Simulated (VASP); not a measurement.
# MgTe: band edges, masses and strain, part 3 of 7

Wanted: where the band edges of MgTe lie, how heavy the carriers are and how strain moves the gap. The start is a computed cell from the Materials Project.

VASP 6.6.1, plane waves and PAW; the level of theory is named at each step.

Still holding for the runs below: LASPH is switched on together with spin-orbit coupling, so the change from the scalar run holds both.

So far, least gap on mesh and path (eV): step 3 (bands on a dense mesh, LDA) 0.338; step 5 (bands with spin-orbit coupling, LDA, spin-orbit coupling) 0.0533.

### Step 6. Effective masses with spin-orbit coupling

Level of this step: LDA, spin-orbit coupling; plane waves and PAW (Mg, Te) (VASP).

The masses are taken again with the coupling, at the edges of the step before.

INCAR reads:

```
SYSTEM = MgTe
PREC = Accurate
ENCUT = 400
EDIFF = 1E-08
NELM = 100
ISMEAR = 0
SIGMA = 0.02
LREAL = .FALSE.
ALGO = Normal
GGA = CA
LNONCOLLINEAR = .TRUE.
MAGMOM = 0 0 0 0 0 0
NBANDS = 20
GGA_COMPAT = .FALSE.
LASPH = .TRUE.
LSORBIT = .TRUE.
LORBIT = 11
LWAVE = .FALSE.
LCHARG = .FALSE.
KPAR = 4
```

POSCAR reads:

```
MgTe
1.0
    0.0000000000      2.9723950000      2.9723950000
    2.9723950000      0.0000000000      2.9723950000
    2.9723950000      2.9723950000      0.0000000000
Mg Te
1 1
Direct
    0.0000000000      0.0000000000      0.0000000000
    0.5000000000      0.5000000000      0.5000000000
```

KPOINTS reads:

```
Automatic mesh
0
Gamma
8 8 8
0 0 0
```

KPOINTS_OPT reads:

```
points round the band edges
26
Reciprocal
  0.0000000000   0.0000000000   0.0000000000 1
  0.5000000000   0.5000000000   0.0000000000 1
 -0.0000000000  -0.0037845709  -0.0037845709 1
  0.0000000000   0.0037845709   0.0037845709 1
 -0.0037845709   0.0000000000  -0.0037845709 1
  0.0037845709   0.0000000000   0.0037845709 1
 -0.0037845709  -0.0037845709   0.0000000000 1
  0.0037845709   0.0037845709   0.0000000000 1
 -0.0000000000  -0.0141921407  -0.0141921407 1
  0.0000000000   0.0141921407   0.0141921407 1
 -0.0141921407   0.0000000000  -0.0141921407 1
  0.0141921407   0.0000000000   0.0141921407 1
 -0.0141921407  -0.0141921407   0.0000000000 1
  0.0141921407   0.0141921407   0.0000000000 1
  0.5000000000   0.4962154291  -0.0037845709 1
  0.5000000000   0.5037845709   0.0037845709 1
  0.4962154291   0.5000000000  -0.0037845709 1
  0.5037845709   0.5000000000   0.0037845709 1
  0.4962154291   0.4962154291   0.0000000000 1
  0.5037845709   0.5037845709   0.0000000000 1
  0.5000000000   0.4858078593  -0.0141921407 1
  0.5000000000   0.5141921407   0.0141921407 1
  0.4858078593   0.5000000000  -0.0141921407 1
  0.5141921407   0.5000000000   0.0141921407 1
  0.4858078593   0.4858078593   0.0000000000 1
  0.5141921407   0.5141921407   0.0000000000 1
```

PAW data sets: Mg and Te (LDA family, release 64).

On the command line:

```bash
$ mpirun -np 4 vasp_ncl
```

The program printed:

```text
[... set-up lines as in an earlier step ...]
 entering main loop
       N       E                     dE             d eps       ncg     rms          rms(c)
[... 10 cycles as in an earlier step ...]
DAV:  11    -0.740402839189E+01    0.22476E-05   -0.16469E-06  1460   0.931E-03    0.308E-02
DAV:  12    -0.740402593475E+01    0.24571E-05   -0.15591E-06  1320   0.746E-03    0.576E-03
DAV:  13    -0.740402606874E+01   -0.13398E-06   -0.36784E-08  1464   0.120E-03    0.629E-04
DAV:  14    -0.740402608946E+01   -0.20721E-07   -0.16797E-09   812   0.319E-04    0.413E-04
DAV:  15    -0.740402607828E+01    0.11179E-07   -0.56346E-10   736   0.148E-04    0.868E-05
DAV:  16    -0.740402607830E+01   -0.18758E-10   -0.11840E-10   744   0.688E-05
   1 F= -.74040261E+01 E0= -.74040170E+01  d E =-.182168E-04  mag=     0.0000     0.0000     0.0000
 Start KPOINTS_OPT (optional k-point list driver)
k-point batch [1-26\26]
       N       E                     dE             ncg
DAV:   1     0.897498852913E+03   -0.21396E+04     1040
DAV:   2     0.206058958256E+03   -0.69144E+03     1340
DAV:   3     0.165921049653E+03   -0.40138E+02     1416
DAV:   4     0.165359873733E+03   -0.56118E+00     1400
DAV:   5     0.165352049682E+03   -0.78241E-02     1356
DAV:   6     0.165351733753E+03   -0.31593E-03     1380
DAV:   7     0.165351728669E+03   -0.50838E-05     1348
DAV:   8     0.165351728434E+03   -0.23470E-06     1188
DAV:   9     0.165351728427E+03   -0.66258E-08      924
```

It took 25 s on 4 MPI ranks of Intel Xeon Platinum 8259CL at 2.50GHz (Skylake/Cascade Lake), shared host; peak memory 0.94 GiB.

OUTCAR, selected parts (step 6):

```text
   NELECT =       8.0000    total number of electrons

 E-fermi :   4.7310

 k-point     1 :       0.0000    0.0000    0.0000
  band No.  band energies     occupation
    ...
      4       3.8035      1.00000
      5       4.7056      0.96371
      6       4.7056      0.96371
      7       4.7056      0.96371
      8       4.7056      0.96371
      9       6.4513      0.00000
     10       6.4513      0.00000
     11      10.3881      0.00000
     12      10.3881      0.00000
     13      10.3881      0.00000
    ...

  Total       -0.8070461     -0.8070461     -0.8070461     -0.0000000      0.0000000      0.0000000
  in kB      -24.6183746    -24.6183746    -24.6183746     -0.0000000      0.0000000      0.0000000
  external PRESSURE =     -24.6183746 kB  Pullay stress =       0.0000000 kB

 POSITION                                       TOTAL-FORCE (eV/Angst)
 -----------------------------------------------------------------------------------
      0.00000      0.00000      0.00000        -0.000000      0.000000     -0.000000
      2.97240      2.97240      2.97240         0.000000     -0.000000      0.000000
 -----------------------------------------------------------------------------------
    total drift:                                0.000000      0.000000      0.000000

  FREE ENERGIE OF THE ION-ELECTRON SYSTEM (eV)
  ---------------------------------------------------
  free  energy   TOTEN  =        -7.4040260783 eV

  energy  without entropy=       -7.4040078615  energy(sigma->0) =       -7.40401697

 Spin-Orbit-Coupling matrix elements
 Ion:    1  E_soc:     -0.0000967
 Ion:    2  E_soc:     -0.1917650

 magnetization (x)
# of ion       s       p       d       tot
------------------------------------------
    1        0.000   0.000   0.000   0.000
    2       -0.000   0.000   0.000  -0.000
--------------------------------------------------
tot         -0.000   0.000   0.000  -0.000

 magnetization (y)
# of ion       s       p       d       tot
------------------------------------------
    1       -0.000   0.000   0.000  -0.000
    2       -0.000  -0.000   0.000  -0.000
--------------------------------------------------
tot         -0.000  -0.000   0.000  -0.000

 magnetization (z)
# of ion       s       p       d       tot
------------------------------------------
    1        0.000   0.000   0.000   0.000
    2       -0.000   0.000   0.000  -0.000
--------------------------------------------------
tot          0.000   0.000   0.000   0.000

[... 14 parts as in an earlier step ...]

[... 3 further parts left out ...]
```

This step gave:

```
SCF cycles : 16
pressure   : -2.462 GPa
```

The spin moment in the PAW sphere vanishes on all atoms.

On-site spin-orbit energy by atom:

```tsv
atom	on-site spin-orbit energy (eV)
Mg1	0.000
Te2	-0.192
```

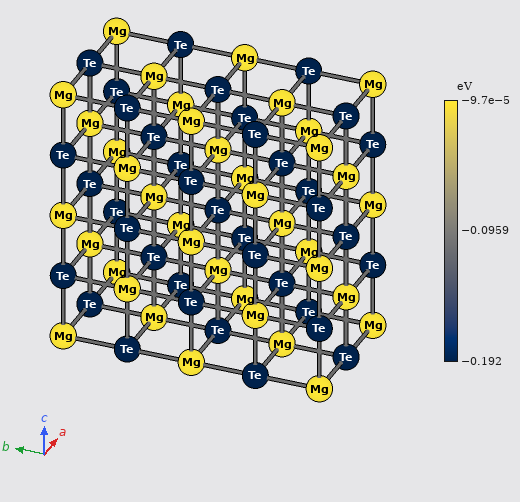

Atoms coloured by on-site spin-orbit energy. 1×2×2 conventional cells are drawn. Some periodic images of atoms are drawn too.

Central differences; holes have negative curvature. Effective masses along the Cartesian axes:

```tsv
edge	band from the gap	direction	step (Å⁻¹)	mass (electron masses)
VBM	-1	x	0.008	-0.5657
VBM	-2	x	0.008	-0.5657
VBM	-3	x	0.008	-0.1478
VBM	-4	x	0.008	-0.1478
VBM	-1	y	0.008	-0.5657
VBM	-2	y	0.008	-0.5657
VBM	-3	y	0.008	-0.1478
VBM	-4	y	0.008	-0.1478
VBM	-1	z	0.008	-0.5657
VBM	-2	z	0.008	-0.5657
VBM	-3	z	0.008	-0.1478
VBM	-4	z	0.008	-0.1478
VBM	-1	x	0.03	-0.567
VBM	-2	x	0.03	-0.567
VBM	-3	x	0.03	-0.1508
VBM	-4	x	0.03	-0.1508
VBM	-1	y	0.03	-0.567
VBM	-2	y	0.03	-0.567
VBM	-3	y	0.03	-0.1508
VBM	-4	y	0.03	-0.1508
VBM	-1	z	0.03	-0.567
VBM	-2	z	0.03	-0.567
VBM	-3	z	0.03	-0.1508
VBM	-4	z	0.03	-0.1508
CBM	1	x	0.008	0.1612
CBM	2	x	0.008	0.1612
CBM	1	y	0.008	0.1612
CBM	2	y	0.008	0.1612
CBM	1	z	0.008	0.4515
CBM	2	z	0.008	0.4515
CBM	1	x	0.03	0.1617
CBM	2	x	0.03	0.1617
CBM	1	y	0.03	0.1617
CBM	2	y	0.03	0.1617
CBM	1	z	0.03	0.4474
CBM	2	z	0.03	0.4474
```

[end of part 3 of 7]

[Lines on the potential files, build, host, timing and source positions are cut from VASP's logs without a mark.]

[Logs are printed without paths, hosts, clocks, repeated set-up lines and the standing remarks that a program may print on its own settings, such as how far it seeks lower states.]

[Hosts, paths, dates, database ids (printed as entryN), source tags and the programs' standing remarks are cut or masked in the printed files.]

[In band tables of VASP the shares of atoms and orbitals are scaled to a sum of 1 inside the atoms' spheres.]
